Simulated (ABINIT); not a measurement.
**CsSnI3 (Pm-3m): changed settings of a GW run in ABINIT**

A base run on CsSnI3 (Pm-3m), then changed inputs.

Main program and level: ABINIT 10.8.3; PBE and many-body steps on it, plane waves.

## 1. The structure

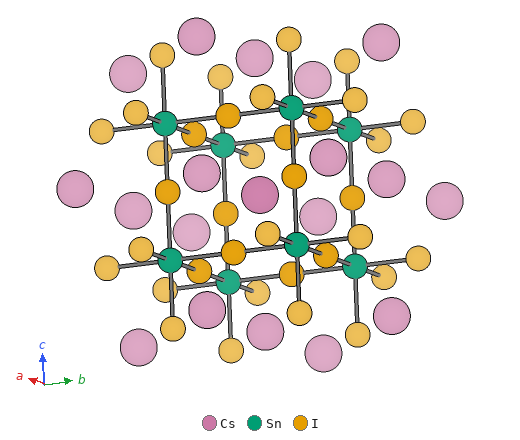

The cell as given, from a free direction (caesium pink, tin teal, iodine orange). Some periodic images of atoms are drawn too.

The cell and positions are those that the Materials Project relaxed with its own functionals (PBE, PBE+U or r2SCAN), kept fixed. Spin-orbit coupling is left out unless a step names it.

## 2. Screening, 2×2×2 mesh, 366 bands, screening to 152.4 eV

This step: ABINIT 10.8.3; RPA screening on PBE, plane waves, norm-conserving pseudopotentials.

The RPA dielectric matrix is built and inverted for each q.

Contents of run.abi:

```
acell 3*1.0 Angstrom
rprim 
  6.286228000000 0.000000000000 0.000000000000
  0.000000000000 6.286228000000 0.000000000000
  0.000000000000 0.000000000000 6.286228000000
ntypat 3
znucl 55 50 53
natom 5
typat 1 2 3 3 3
xred 
  0.500000000000 0.500000000000 0.500000000000
  0.000000000000 0.000000000000 0.000000000000
  0.500000000000 0.000000000000 0.000000000000
  0.000000000000 0.000000000000 0.500000000000
  0.000000000000 0.500000000000 0.000000000000
pp_dirpath "pseudos"
pseudos "Cs.upf, Sn.upf, I.upf"
ecut 32
ngkpt 2 2 2
nshiftk 1
shiftk 0 0 0
kptopt 1
chksymbreak 0
istwfk *1
occopt 1
irdwfk 1
optdriver 3
nband 366
ecuteps 5.6
inclvkb 2
awtr 1
symchi 1
indata_prefix "in"
outdata_prefix "out"
tmpdata_prefix "tmp"
```

The run is started by

```console
> OMP_NUM_THREADS=1 mpirun -n 4 abinit run.abi > log
```

The log of the run:

```text
.Version 10.8.3 of ABINIT. v10.8.2 released Aug 2026.

 Symmetries : space group Pm -3 m (#221); Bravais cP (primitive cubic)
[... echo of the input left out ...]
== DATASET  1 ==================================================================
-   mpi_nproc: 4, omp_nthreads: 1 (-1 if OMP is not activated)

--- !DatasetInfo
iteration_state: {dtset: 1, }
dimensions: {natom: 5, nkpt: 4, mband: 366, nsppol: 1, nspinor: 1, nspden: 1, mpw: 14592, }
cutoff_energies: {ecut:  32.0, pawecutdg:  -1.0, }
electrons: {nelect:   4.40000000E+01, charge:   0.00000000E+00, occopt:   1.00000000E+00, tsmear:   1.00000000E-02, }

 SCREENING: Calculation of the susceptibility and dielectric matrices

 Based on a program developped by R.W. Godby, V. Olevano, G. Onida, and L. Reining.
 Incorporated in ABINIT by V. Olevano, G.-M. Rignanese, and M. Torrent.
.Using double precision arithmetic ; gwpc =  8

[... cell and pseudopotentials left out ...]
--------------------------------------------------------------------------------

 ==== K-mesh for the wavefunctions ====
 Number of points in the irreducible wedge :     4
[... list of points left out ...]
 Together with 48 symmetry operations and time-reversal symmetry
 yields     8 points in the full Brillouin Zone.

 ==== Q-mesh for the screening function ====
 Number of points in the irreducible wedge :     4
[... list of points left out ...]
 Together with 48 symmetry operations and time-reversal symmetry
 yields     8 points in the full Brillouin Zone.

 setmesh: FFT mesh size selected  =    45x   45x   45
          total number of points  =        91125

 vcoul_init : cutoff-mode = AUXILIARY_FUNCTION
 q-points for optical limit:   1
     1)      0.000010    0.000020    0.000030

- screening: taking advantage of time-reversal symmetry
- Maximum band index for partially occupied states nbvw = 22
- Remaining bands to be divided among processors   nbcw = 344
- Number of bands treated by each node ~86

 Number of electrons calculated from density =   44.0000; Expected =   44.0000
 average of density, n =  0.026247
 r_s =    2.0874
 omega_plasma =   15.6278 [eV]

 calculating chi0 at frequencies [eV] :
  1    0.000000E+00    0.000000E+00
  2    0.000000E+00    1.562782E+01

--------------------------------------------------------------------------------
  q-point number  1        q = ( 0.000000, 0.000000, 0.000000) [r.l.u.]
--------------------------------------------------------------------------------
[... chi0 elements left out ...]
 For q-point:  0.000010 0.000020 0.000030
  dielectric constant = 114.8209
  dielectric constant without local fields = 142.5513

  Average fulfillment of the sum rule on Im[epsilon] for q-point    1 :     94.30  [%]
[... wings left out ...]
  q-point number  2        q = ( 0.500000, 0.000000, 0.000000) [r.l.u.]
--------------------------------------------------------------------------------
[... chi0 elements left out ...]
  Average fulfillment of the sum rule on Im[epsilon] for q-point    2 :     99.92  [%]

 [... 2 further q-points ...]
```

Elapsed: 3.8 min, on 4 MPI ranks of Arm Neoverse V1, shared host; peak memory 3.9 GiB.

Numbers from this step:

```
ε∞ with local fields, on this mesh, along the program's q direction : 114.8
the same without local fields                                       : 142.6
plasma frequency                                                    : 15.63 eV
plane waves in the screening matrix                                 : 1045
```

Local fields lower ε∞ by 19 %. The value itself is an artefact of the mesh, where one narrow direct gap carries too much weight.

## 3. Base

The self-energy is evaluated for the states that the input lists, and the levels follow from it, in one-shot runs by the linearised quasiparticle equation.

This step: G0W0 on PBE, plane waves, norm-conserving pseudopotentials.

Edit run.abi of step 2 so:

```diff
@@ -26,8 +26,17 @@
 irdwfk 1
-optdriver 3
+optdriver 4
 nband 366
+gwcalctyp 0
+ecutsigx 32
+symsigma 1
+nkptgw 2
+kptgw 
+  0.5000000000 0.5000000000 0.5000000000
+  0.0000000000 0.0000000000 0.0000000000
+bdgw 
+  19 25
+  20 25
 ecuteps 5.6
-inclvkb 2
-awtr 1
-symchi 1
+irdscr 1
+ppmodel 1
 indata_prefix "in"
```

The log of the run:

```text
.Version 10.8.3 of ABINIT. v10.8.2 released Aug 2026.

 Symmetries : space group Pm -3 m (#221); Bravais cP (primitive cubic)
[... echo of the input left out ...]
== DATASET  1 ==================================================================
-   mpi_nproc: 4, omp_nthreads: 1 (-1 if OMP is not activated)

--- !DatasetInfo
iteration_state: {dtset: 1, }
dimensions: {natom: 5, nkpt: 4, mband: 366, nsppol: 1, nspinor: 1, nspden: 1, mpw: 14592, }
cutoff_energies: {ecut:  32.0, pawecutdg:  -1.0, }
electrons: {nelect:   4.40000000E+01, charge:   0.00000000E+00, occopt:   1.00000000E+00, tsmear:   1.00000000E-02, }

 SIGMA: Calculation of the GW corrections

 Based on a program developped by R.W. Godby, V. Olevano, G. Onida, and L. Reining.
 Incorporated in ABINIT by V. Olevano, G.-M. Rignanese, and M. Torrent.
.Using double precision arithmetic ; gwpc =  8

[... cell and pseudopotentials left out ...]
--------------------------------------------------------------------------------

 ==== K-mesh for the wavefunctions ====
 Number of points in the irreducible wedge :     4
[... list of points left out ...]
 Together with 48 symmetry operations and time-reversal symmetry
 yields     8 points in the full Brillouin Zone.

 ==== Q-mesh for screening function ====
 Number of points in the irreducible wedge :     4
[... list of points left out ...]
 Together with 48 symmetry operations and time-reversal symmetry
 yields     8 points in the full Brillouin Zone.

 vcoul_init : cutoff-mode = AUXILIARY_FUNCTION
 q-points for optical limit:   1
     1)      0.000010    0.000020    0.000030
 setmesh: FFT mesh size selected  =    64x   64x   64
          total number of points  =       262144

 Number of electrons calculated from density =   44.0000; Expected =   44.0000
 average of density, n =  0.026247
 r_s =    2.0874
 omega_plasma =   15.6278 [eV]

 === KS Band Gaps ===
  >>>> For spin  1
   Minimum direct gap =   0.4710 [eV], located at k-point      :   0.5000  0.5000  0.5000
   Fundamental gap    =   0.4710 [eV], Top of valence bands at :   0.5000  0.5000  0.5000
                                       Bottom of conduction at :   0.5000  0.5000  0.5000
 SIGMA fundamental parameters:
 PLASMON POLE MODEL  1
 number of plane-waves for SigmaX                14411
 number of plane-waves for SigmaC and W           1045
 number of plane-waves for wavefunctions         14411
 number of bands                                   366
 number of independent spin polarizations            1
 number of spinorial components                      1
 number of k-points in IBZ                           4
 number of q-points in IBZ                           4
 number of symmetry operations                      48
 number of k-points in BZ                            8
 number of q-points in BZ                            8
 number of frequencies for dSigma/dE                 9
 frequency step for dSigma/dE [eV]                0.25
 number of omega for Sigma on real axis              0
 max omega for Sigma on real axis  [eV]           0.00
 zcut for avoiding poles [eV]                     0.10

 EPSILON^-1 parameters (SCR file):
 dimension of the eps^-1 matrix on file           1045
 dimension of the eps^-1 matrix used              1045
 number of plane-waves for wavefunctions         14411
 number of bands                                   366
 number of q-points in IBZ                           4
 number of frequencies                               2
 number of real frequencies                          1
 number of imag frequencies                          1

 matrix elements of self-energy operator (all in [eV])

 Perturbative Calculation

--- !SelfEnergy_ee
iteration_state: {dtset: 1, }
kpoint     : [   0.500,    0.500,    0.500, ]
spin       : 1
KS_gap     :    0.471
QP_gap     :    0.918
Delta_QP_KS:    0.447
data: !SigmaeeData |
     Band     E0 <VxcDFT>   SigX SigC(E0)      Z dSigC/dE  Sig(E)    E-E0       E
       19   0.434 -11.246 -14.014   2.039   0.764  -0.309 -11.802  -0.556  -0.122
       20   0.434 -11.246 -14.014   2.039   0.764  -0.309 -11.802  -0.556  -0.122
       21   0.434 -11.246 -14.014   2.039   0.764  -0.309 -11.802  -0.556  -0.122
       22   1.957 -12.174 -13.643   0.919   0.772  -0.295 -12.599  -0.425   1.532
       23   2.428  -9.575  -6.406  -3.140   0.778  -0.285  -9.552   0.022   2.450
       24   2.428  -9.575  -6.406  -3.140   0.778  -0.285  -9.552   0.022   2.450
[...]
--- !SelfEnergy_ee
iteration_state: {dtset: 1, }
kpoint     : [   0.000,    0.000,    0.000, ]
spin       : 1
KS_gap     :    4.306
QP_gap     :    4.868
Delta_QP_KS:    0.562
data: !SigmaeeData |
     Band     E0 <VxcDFT>   SigX SigC(E0)      Z dSigC/dE  Sig(E)    E-E0       E
[...]
23   4.321  -5.729  -2.349  -3.387   0.819  -0.222  -5.735  -0.006   4.316
       24   5.326  -6.045  -2.592  -3.333   0.817  -0.224  -5.947   0.098   5.424
       25   5.326  -6.045  -2.592  -3.333   0.817  -0.224  -5.947   0.098   5.424

== END DATASET(S) ==============================================================
================================================================================

 -outvars: echo values of variables after computation  --------
           etotal      0.0000000000E+00
            nband         366
             nkpt           4
          spgroup         221
 [... the other variables as echoed above ...]

 Calculation completed.
```

Run time: 4.1 min. Hardware: 4 MPI ranks; peak memory 4.3 GiB.

This step gave:

```
G0W0 gap on the points computed              : 0.9180 eV
starting gap on the mesh                     : 0.4710 eV
k of the valence top                         : 0.5, 0.5, 0.5
k of the conduction bottom                   : 0.5, 0.5, 0.5
Z at the valence top                         : 0.772
Z at the conduction bottom                   : 0.778
least direct G0W0 gap on the computed points : 0.9180 eV
```

The gap on the mesh goes from 0.47 eV to 0.92 eV, a correction of +0.45 eV.

## 4. Coulomb singularity

Edit run.abi of step 3 so:

```diff
@@ -41,2 +41,3 @@
 ppmodel 1
+gw_icutcoul 7
 indata_prefix "in"
```

The log of the run:

```text
.Version 10.8.3 of ABINIT. v10.8.2 released Aug 2026.

 Symmetries : space group Pm -3 m (#221); Bravais cP (primitive cubic)
[... echo of the input left out ...]
== DATASET  1 ==================================================================
-   mpi_nproc: 4, omp_nthreads: 1 (-1 if OMP is not activated)

--- !DatasetInfo
iteration_state: {dtset: 1, }
dimensions: {natom: 5, nkpt: 4, mband: 366, nsppol: 1, nspinor: 1, nspden: 1, mpw: 14592, }
cutoff_energies: {ecut:  32.0, pawecutdg:  -1.0, }
electrons: {nelect:   4.40000000E+01, charge:   0.00000000E+00, occopt:   1.00000000E+00, tsmear:   1.00000000E-02, }

 SIGMA: Calculation of the GW corrections

 Based on a program developped by R.W. Godby, V. Olevano, G. Onida, and L. Reining.
 Incorporated in ABINIT by V. Olevano, G.-M. Rignanese, and M. Torrent.
.Using double precision arithmetic ; gwpc =  8

[... cell and pseudopotentials left out ...]
--------------------------------------------------------------------------------

 ==== K-mesh for the wavefunctions ====
 Number of points in the irreducible wedge :     4
[... list of points left out ...]
 Together with 48 symmetry operations and time-reversal symmetry
 yields     8 points in the full Brillouin Zone.

 ==== Q-mesh for screening function ====
 Number of points in the irreducible wedge :     4
[... list of points left out ...]
 Together with 48 symmetry operations and time-reversal symmetry
 yields     8 points in the full Brillouin Zone.

 vcoul_init : cutoff-mode = AUX_GB
 q-points for optical limit:   1
     1)      0.000010    0.000020    0.000030
 setmesh: FFT mesh size selected  =    64x   64x   64
          total number of points  =       262144

 Number of electrons calculated from density =   44.0000; Expected =   44.0000
[...]
number of omega for Sigma on real axis              0
 max omega for Sigma on real axis  [eV]           0.00
 zcut for avoiding poles [eV]                     0.10

 EPSILON^-1 parameters (SCR file):
 dimension of the eps^-1 matrix on file           1045
 dimension of the eps^-1 matrix used              1045
 number of plane-waves for wavefunctions         14411
 number of bands                                   366
 number of q-points in IBZ                           4
 number of frequencies                               2
 number of real frequencies                          1
 number of imag frequencies                          1

 matrix elements of self-energy operator (all in [eV])

 Perturbative Calculation

--- !SelfEnergy_ee
iteration_state: {dtset: 1, }
kpoint     : [   0.500,    0.500,    0.500, ]
spin       : 1
KS_gap     :    0.471
QP_gap     :    0.916
Delta_QP_KS:    0.445
data: !SigmaeeData |
     Band     E0 <VxcDFT>   SigX SigC(E0)      Z dSigC/dE  Sig(E)    E-E0       E
       19   0.434 -11.246 -14.221   2.142   0.759  -0.317 -11.878  -0.632  -0.198
       20   0.434 -11.246 -14.221   2.142   0.759  -0.317 -11.878  -0.632  -0.198
       21   0.434 -11.246 -14.221   2.142   0.759  -0.317 -11.878  -0.632  -0.198
[...]
--- !SelfEnergy_ee
iteration_state: {dtset: 1, }
kpoint     : [   0.000,    0.000,    0.000, ]
spin       : 1
KS_gap     :    4.306
QP_gap     :    4.860
Delta_QP_KS:    0.554
data: !SigmaeeData |
     Band     E0 <VxcDFT>   SigX SigC(E0)      Z dSigC/dE  Sig(E)    E-E0       E
[...]
24   5.326  -6.045  -2.592  -3.436   0.812  -0.231  -6.031   0.014   5.340
       25   5.326  -6.045  -2.592  -3.436   0.812  -0.231  -6.031   0.014   5.340

== END DATASET(S) ==============================================================
================================================================================

 -outvars: echo values of variables after computation  --------
           etotal      0.0000000000E+00
            nband         366
             nkpt           4
          spgroup         221
 [... the other variables as echoed above ...]

 Calculation completed.
```

Elapsed: 4.1 min, on 4 MPI ranks; peak memory 4.3 GiB.

This step gave:

```yaml
g0w0_gap_on_the_points_computed: 0.9160 eV
starting_gap_on_the_mesh: 0.4710 eV
k_of_the_valence_top: 0.5, 0.5, 0.5
k_of_the_conduction_bottom: 0.5, 0.5, 0.5
z_at_the_valence_top: 0.768
z_at_the_conduction_bottom: 0.774
least_direct_g0w0_gap_on_the_computed_points: 0.9160 eV
```

Against G0W0 in ABINIT (2×2×2 mesh, 366 bands, screening to 152.4 eV, Godby-Needs plasmon pole), the gap moves by −0.002 eV.

## 5. The runs together

Times are wall times on 4 MPI ranks of Arm Neoverse V1, shared host, good to a factor of about two. A run's time includes the screening step that it read.

```tsv
run	mesh	bands	screening cutoff (eV)	DFT gap (eV)	gap on the mesh (eV)	direct (eV)	ε∞ used	time
base	2×2×2	366	152.4	0.471	0.918	0.918	114.82	7.9 min
Coulomb singularity	2×2×2	366	152.4	0.471	0.916	0.916	114.82	7.9 min
```

## 6. Summary of results

```yaml
base: 0.918 eV
coulomb_singularity: 0.916 eV
known_limits: not at the basis limit; exchange with frozen shells missing; screening runs away on this mesh; no spin-orbit coupling; coarse k mesh
```

**Reading.** Coulomb singularity: −0.002 eV against base (keys changed: gw_icutcoul). Bands and cutoff are finite, so the gap is not at the basis limit. The miss can reach some tenths of an eV and take either sign; the mesh is an error of its own. In the G0W0 runs levels were corrected at 2 k points alone, so a gap called «on the mesh» is the least over those, and an edge elsewhere would be missed. The 2×2×2 mesh is coarse for this cell, which bears on the long-range parts of exchange and screening. This is the ideal cubic cell; many perovskites, halides above all, are cubic only on average, and local tilts or off-centring can widen the gap. The norm-conserving file of at least one element keeps a d shell over frozen s and p shells of the same row. Exchange with those shells is missing from the self-energy, an error of 0.3 to 0.9 eV in cases checked, whose sign depends on which edge lies on those atoms. On this mesh the RPA ε∞ passes 90, more than nearly any semiconductor shows; a coarse mesh does this where one point with a narrow direct gap carries much weight. The screening is then too strong, and the G0W0 gap should not be taken as the material's. The many-body steps are scalar-relativistic: spin-orbit coupling is not in them.

[Paths, hosts, dates, memory and timing lines, banners, echoed tables and standing remarks are left out of the program output.]

[Logs are printed without paths, hosts, clocks, repeated set-up lines and the standing remarks that a program may print on its own settings, such as how far it seeks lower states.]

[Runs of the session that timed out or met a known fault of the program may be left out.]

[Hosts, paths, dates, database ids (printed as entryN), source tags and the programs' standing remarks are cut or masked in the printed files.]

[G0W0 gaps are taken among the corrected bands and points alone; a level outside them can change the order at an edge.]

[Where the unnamed code stands beside ABINIT at settings called matched, ABINIT's density can come from a denser mesh and the files from another edition; pairs whose starting gaps differed by over 0.03 eV were left out, so agreement reads better than it is.]
